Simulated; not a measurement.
# Starting-point dependence of the GW gap of HfSiO4 (Hafnon), part 2 of 2

One-shot GW is not self-consistent; how far does the start matter for HfSiO4 (Hafnon)?

G0W0 on several functionals, plane waves, PAW. Known limits of the many-body steps: not at the basis limit; no spin-orbit coupling.

So far. Step 2 (G0W0 on PBE): The gap on the mesh goes from 5.47 eV to 7.47 eV, a correction of +2.00 eV. Between the two edge states, bare exchange in place of the xc potential would open the gap by 11.43 eV, and correlation takes back 9.43 eV.

In doubt: masses and optical values from hybrid runs of this build are listed as unsure (steps 3, 4), which bears on the screening that GW takes from such a start.

## (3) G0W0 on HSE06

The same correction from a different start measures what one shot leaves open.

This step: G0W0 on HSE06, plane waves, PAW; PAW set soft_1.

Input file input.yaml:

```yaml
crystal:
  lattice:
    - [-3.28625, 3.28625, 2.9816]
    - [3.28625, -3.28625, 2.9816]
    - [3.28625, 3.28625, -2.9816]
  atoms:
    - { symbol: Hf, position: [0.75, 0.25, 0.5] }
    - { symbol: Hf, position: [0.0, 0.0, 0.0] }
    - { symbol: Si, position: [0.25, 0.75, 0.5] }
    - { symbol: Si, position: [0.5, 0.5, 0.0] }
    - { symbol: O, position: [0.1353, 0.3198, 0.8155] }
    - { symbol: O, position: [0.0698, 0.7543, 0.6845] }
    - { symbol: O, position: [0.5043, 0.3198, 0.1845] }
    - { symbol: O, position: [0.0698, 0.3853, 0.3155] }
    - { symbol: O, position: [0.6147, 0.9302, 0.6845] }
    - { symbol: O, position: [0.6802, 0.8647, 0.1845] }
    - { symbol: O, position: [0.2457, 0.9302, 0.3155] }
    - { symbol: O, position: [0.6802, 0.4957, 0.8155] }
kpoints:
  mp_grid: { grid: [4, 4, 4] }
hamiltonian:
  xc: hse06
  pseudopotentials: { kind: paw, paw: { folder: soft_1 } }
scf:
  occupations: { method: fixed }
gw:
  n_empty_bands: 328
  ecut_chi: 108
  qp_bands: [v4, c4]
  qp_kpoints: band_edges
  screening: { model: contour_deformation }
```

Started as:

```bash
$ dft run input.yaml --threads 4 --pin off --max-ram 138240MiB --backend cuda --events-out ev --progress --plain --runs-dir out --devices 1 --max-vram 26GiB
```

Numbers of over 12 decimals in the logs are rounded to 6 here.

The log of the run:

```text
GPUs: using 1 of 1 available (devices: 1).
[...]
davidson cushion auto → on  (no smearing: the cushion is to keep the highest requested band from converging to the state above it; pin scf.eigensolver.cushion to override)
[...]
GPU FFT provider: cuFFT
GPU libraries: cuBLAS 13.8.2, cuFFT 12.4.0, cuSOLVER 12.3.4
Crystal: 12 atoms, lattice volume = 128.798 Å³
Basis set: ecut = 420 eV, 2513 PW (Γ)
Bands: 66, of which v1, the nominal top of the filled ones, is band 54 counted from 1 (53 counted from 0)
Symmetry: 16 space group operations
[...]
k-points: 13 of 64
[...]
GPU buffer pool allocated for 64000 grid points (all kernels)
[...]
SCF iter   1: F=—  HF=-37280.844891 eV  |F-HF|=—  |Δ(HF+E_count)|=         —  Δρ=1.11e-1  dr2=2.35e1  ethr=1.00e-1  ⟨swp⟩=4.5  Hψ=2767  notcnv=0
[...]
SCF iter   6: F=-37273.382338 eV  HF=-37273.382400 eV  |F-HF|=6.15e-5  |Δ(HF+E_count)|=   1.55e-3  Δρ=6.24e-4  dr2=3.72e-4  ethr=7.85e-6  ⟨swp⟩=3.0  Hψ=2219  notcnv=0
SCF 1 stopped early in 6 iterations: F = -37273.382338 eV  dr2 = 3.72e-4
[...]
GPU FFT provider: cuFFT
GPU libraries: cuBLAS 13.8.2, cuFFT 12.4.0, cuSOLVER 12.3.4
[...]
GPU buffer pool allocated for 64000 grid points (all kernels)
[...]
Frozen-core exchange: fock
[...]
Internal energy: -37274.496651 eV  (E = F + TS)
E sigma→0 (E₀):  -37274.496651 eV
Fermi energy:    8.208209 eV
[...]
--- Band table (eV; the first three rows and the last of 13) ---
  k-point 0: bands = [... 50 lower, 7.6152, 7.6602, 7.6602, 8.2082, 15.9425, 16.1918, 16.2893, 16.3582, ... 2 higher]
  k-point 1: bands = [... 50 lower, 7.3643, 7.5207, 7.6171, 7.9496, 15.7210, 15.7444, 16.2610, 16.3377, ... 2 higher]
  k-point 2: bands = [... 50 lower, 7.2618, 7.2618, 7.5902, 7.5902, 15.4998, 15.4998, 16.6453, 16.6453, ... 2 higher]
  k-point 12: bands = [... 50 lower, 7.0732, 7.0732, 7.3373, 7.3373, 16.3923, 16.3923, 16.7654, 16.7654, ... 2 higher]
  guard bands above this table: 6 of the run's 66 bands. The solve was not asked for them (output.publish_guard_bands: true or output.eigenvalues: true publishes all)
[...]
0    51      7.6152   -26.3474     4.3587   -21.7954  0.8087     7.4217     7.4220  root
     0    52      7.6602   -26.9964     4.1399   -22.7268  0.8162     7.5305     7.5306  root
     0    53      7.6602   -26.9964     4.1399   -22.7268  0.8162     7.5305     7.5306  root
     0    54      8.2082   -26.6320     4.3025   -22.2000  0.8108     8.0786     8.0787  root
     0    55     15.9425   -11.4842    -4.6713   -17.0545  0.8428    16.8471    16.8415  root
     0    56     16.1918   -11.7061    -4.4016   -17.0467  0.8418    17.1366    17.1307  root
     0    57     16.2893    -8.7422    -3.8964   -13.3039  0.8640    16.9566    16.9545  root
     0    58     16.3582   -12.2029    -4.4720   -17.6379  0.8475    17.3270    17.3213  root
[...]
12    55     16.3923   -12.5539    -4.4105   -17.9599  0.8373    17.3947    17.3878  root
    12    56     16.3923   -12.5539    -4.4105   -17.9599  0.8373    17.3947    17.3878  root
    12    57     16.7654   -11.9948    -4.2955   -17.2866  0.8522    17.7673    17.7616  root
    12    58     16.7654   -11.9948    -4.2955   -17.2866  0.8522    17.7673    17.7616  root
[key lines of the parts left out:]
Free energy (F): -37274.496651 eV
```

Run time: 55 s. Hardware: 1 × NVIDIA H100 80GB HBM3 (shared by 3 runs) with 4 threads of AMD EPYC 7R13 (Zen 3), shared host; peak memory 2.2 GiB.

This step gave:

```yaml
bands_summed: 382
rpa_eps_infinity_on_this_mesh_eigenvalues: 3.093, 3.093, 3.257
plane_waves_in_the_screening_matrix: 345
q_points_in_the_mesh: 64
g0w0_gap_on_the_mesh: 8.250 eV
k_of_the_valence_top: 0, 0, 0
k_of_the_conduction_bottom: 0, 0, -0.5
starting_gap_on_the_mesh: 7.285 eV
z_at_the_valence_top: 0.8108
z_at_the_conduction_bottom: 0.8511
least_direct_g0w0_gap_on_the_computed_points: 8.741 eV
```

Against the run with 4×4×4 mesh, 328 empty bands, screening to 108 eV, PAW set soft_1 files on PBE, the gap moves by +0.78 eV, while the start moved by +1.81 eV.

## (4) G0W0 on PBE0

This step: G0W0 on PBE0, plane waves, PAW; PAW set soft_1.

input.yaml, as its differences from that of step 3:

```diff
@@ -21,3 +21,3 @@
 hamiltonian:
-  xc: hse06
+  xc: pbe0
   pseudopotentials: { kind: paw, paw: { folder: soft_1 } }
```

The log of the run:

```text
GPUs: using 1 of 1 available (devices: 1).
[...]
GPU FFT provider: cuFFT
GPU libraries: cuBLAS 13.8.2, cuFFT 12.4.0, cuSOLVER 12.3.4
Crystal: 12 atoms, lattice volume = 128.798 Å³
Basis set: ecut = 420 eV, 2513 PW (Γ)
Bands: 66, of which v1, the nominal top of the filled ones, is band 54 counted from 1 (53 counted from 0)
Symmetry: 16 space group operations
[...]
k-points: 13 of 64
[...]
0    57     16.6363    -8.7269    -3.8012   -12.9401  0.8703    17.0490    17.0483  root
     0    58     16.7401   -12.1774    -4.3525   -17.2139  0.8551    17.4266    17.4241  root
[...]
12    55     16.7807   -12.5295    -4.2859   -17.5333  0.8458    17.5016    17.4985  root
    12    56     16.7807   -12.5295    -4.2859   -17.5333  0.8458    17.5016    17.4985  root
    12    57     17.1427   -11.9604    -4.1820   -16.8615  0.8593    17.8643    17.8618  root
    12    58     17.1427   -11.9604    -4.1820   -16.8615  0.8593    17.8643    17.8618  root
[key lines of the parts left out:]
Free energy (F): -37270.980397 eV
Fermi energy:    7.808296 eV
```

Elapsed: 69 s, on 1 × NVIDIA H100 80GB HBM3 (shared by 3 runs) with 4 threads; peak memory 2.2 GiB.

Numbers from this step:

```
bands summed                                 : 382
RPA ε∞ on this mesh (eigenvalues)            : 2.975, 2.975, 3.129
plane waves in the screening matrix          : 345
G0W0 gap on the mesh                         : 8.472 eV
k of the valence top                         : 0, 0, 0
k of the conduction bottom                   : 0, 0, -0.5
starting gap on the mesh                     : 8.061 eV
least direct G0W0 gap on the computed points : 8.964 eV
```

Against the run with 4×4×4 mesh, 328 empty bands, screening to 108 eV, PAW set soft_1 files on HSE06, the gap moves by +0.22 eV, while the start moved by +0.78 eV.

## (5) The starts together

All on the 4×4×4 mesh with 328 empty bands and screening to 108 eV. Times are wall times on 1 × NVIDIA H100 80GB HBM3 (shared by 3 runs) with 4 threads of AMD EPYC 7R13 (Zen 3), shared host, good to a factor of about two.

```
start  starting gap (eV)  shift (eV)  G0W0 gap (eV)  RPA ε∞ (harmonic mean)  Z (valence, conduction)  time
  PBE               5.47       +2.00           7.47                    3.76               0.78, 0.82  27 s
HSE06               7.29       +0.96           8.25                    3.15               0.81, 0.85  55 s
 PBE0               8.06       +0.41           8.47                    3.02               0.82, 0.86  69 s
```

How the two edges are built up, in eV (the quasiparticle level is the starting level plus Σx plus Σc less Vxc):

```
  run               edge  start      Σx     Σc     Vxc     Z     QP
  PBE        valence top   9.44  -26.62   4.78  -20.95  0.78   8.56
  PBE  conduction bottom  14.91  -10.98  -4.65  -16.75  0.82  16.03
HSE06        valence top   8.21  -26.63   4.30  -22.20  0.81   8.08
HSE06  conduction bottom  15.50  -10.50  -4.36  -15.69  0.85  16.33
 PBE0        valence top   7.81  -26.63   4.17  -22.61  0.82   7.96
 PBE0  conduction bottom  15.87  -10.46  -4.25  -15.26  0.86  16.43
```

For a hybrid start, Vxc holds its share of exact exchange.

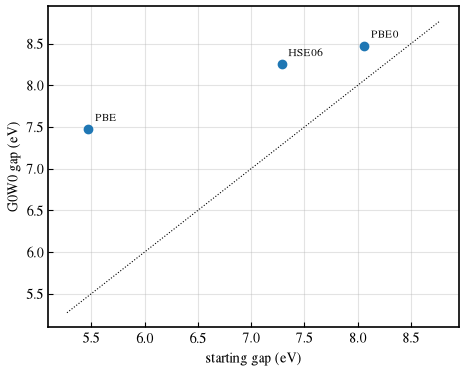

G0W0 gap against starting gap; on the dotted line the correction would vanish.

## (6) Results

- G0W0@PBE: 7.47 eV (start 5.47 eV)
- G0W0@HSE06: 8.25 eV (start 7.29 eV)
- G0W0@PBE0: 8.47 eV (start 8.06 eV)
- known limits: not at the basis limit; no spin-orbit coupling

The starting gaps span 2.59 eV and the G0W0 gaps 1.00 eV. Between PBE and PBE0, 1.00 eV of the 2.59 eV survives, 39 %. PBE0 screens less than PBE (ε∞ 3.02 against 3.76). Of the 1.00 eV by which its G0W0 gap is higher, the correlation part gives +1.01 eV, and exchange with the one-particle terms, which follow the orbitals, −0.01 eV. The smallest correction, +0.41 eV, is on PBE0, the start nearest to reproducing itself. Bands and cutoff are finite, so the gap is not at the basis limit. The miss can reach some tenths of an eV and take either sign; the mesh is an error of its own. The many-body steps are scalar-relativistic: spin-orbit coupling is not in them.

[Paths, hosts, dates, memory and timing lines, banners, echoed tables and standing remarks are left out of the program output.]

[Logs are printed without paths, hosts, clocks, repeated set-up lines and the standing remarks that a program may print on its own settings, such as how far it seeks lower states.]

[Runs of the session that timed out or met a known fault of the program may be left out.]

[Cells called generated may have been cut or substituted from an entry of the Crystallography Open Database or the Materials Project.]

[Hosts, paths, dates, database ids (printed as entryN), source tags and the programs' standing remarks are cut or masked in the printed files.]
